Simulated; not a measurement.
Run report: AlBH2F2, single-point calculation

AlBH2F2, computed with RKS B3LYP-D4/def2-TZVPP.

The geometry is a minimum found at another level. The geometry comes from this level: PBE0-D4/def2-TZVP.

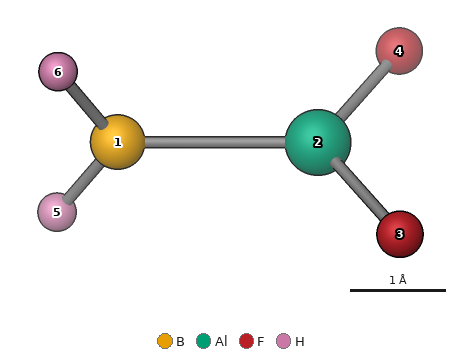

Figure 1. The structure as given in the input (ball-and-stick view, seen at a tilt; atoms are numbered from 1 in the order of the input). Sticks mark near contacts.

### Results in brief

```json
{"quantity": "outcome", "value": "converged"}
{"quantity": "total energy", "value": "−12746.4454 eV"}
{"quantity": "mean-field energy", "value": "−12746.3131 eV"}
{"quantity": "dispersion energy", "value": "−0.1323 eV"}
{"quantity": "SCF solution under orbital rotations", "value": "stable"}
{"quantity": "hardware", "value": "2 threads of Intel Xeon @ 2.50GHz, 11 GiB of memory available, shared host"}
{"quantity": "wall time", "value": "3.3 s (CPU time 6.1 s)"}
{"quantity": "peak memory", "value": "0.31 GiB"}
```

### Input file
```yaml
crystal:
  periodic: [false, false, false]
  atoms:
    - {symbol: B, position_ang: [-0.500244, 1.005981, -0.121288]}
    - {symbol: Al, position_ang: [0.433323, -0.871228, 0.105291]}
    - {symbol: F, position_ang: [1.722360, -1.075190, 1.108127]}
    - {symbol: F, position_ang: [-0.094748, -2.197862, -0.713310]}
    - {symbol: H, position_ang: [-1.408137, 1.349627, 0.577162]}
    - {symbol: H, position_ang: [-0.152565, 1.788694, -0.955971]}
basis:
  gaussian: {orbitals: def2-TZVPP}
hamiltonian: {xc: {name: B3LYP}, dispersion: d4}
```

Command:
```bash
dft run in.yaml --threads 2 --pin off --events-out ev --progress --plain --max-ram 4352MiB
```

### Output
```
Functional definition: B3LYP
  name "B3LYP"
  cite "Stephens, Devlin, Chabalowski & Frisch, J. Phys. Chem. 98, 11623 (1994) doi:10.1021/j100096a001"
  cite "Becke, Phys. Rev. A 38, 3098 (1988) doi:10.1103/PhysRevA.38.3098"
  cite "Lee, Yang & Parr, Phys. Rev. B 37, 785 (1988) doi:10.1103/PhysRevB.37.785"
  cite "Vosko, Wilk & Nusair, Can. J. Phys. 58, 1200 (1980) doi:10.1139/p80-159"
  parameter a0 = 0.2
  parameter ax = 0.72
  parameter ac = 0.81
  exchange = (1 - a0 - ax)*slater_x + ax*b88_x + a0*exact_x
  correlation = (1 - ac)*vwn_rpa_c + ac*lyp_c
892 factors; their error is unknown
mean field evaluation 1: about -12741.1073 eV, gradient 5.8e1 eV
mean field evaluation 2: about -12730.7854 eV, gradient 1.1e2 eV
mean field evaluation 4: about -12746.2810 eV, gradient 2.0e0 eV
mean field evaluation 8: about -12746.3129 eV, gradient 2.7e-2 eV
mean field -12746.31286753 eV, -468.4183581204 hartree, gradient 8.0e-5 eV, S^2 0.000000; 0 other end points of the search recorded, 0 dependent functions left out
reference -12746.31312486 eV, -468.4183675772 hartree; 19, 19 occupied and 144, 144 virtual orbitals, 892 factors
Total energy: -12746.44539956 eV, -468.4232285829 hartree
```
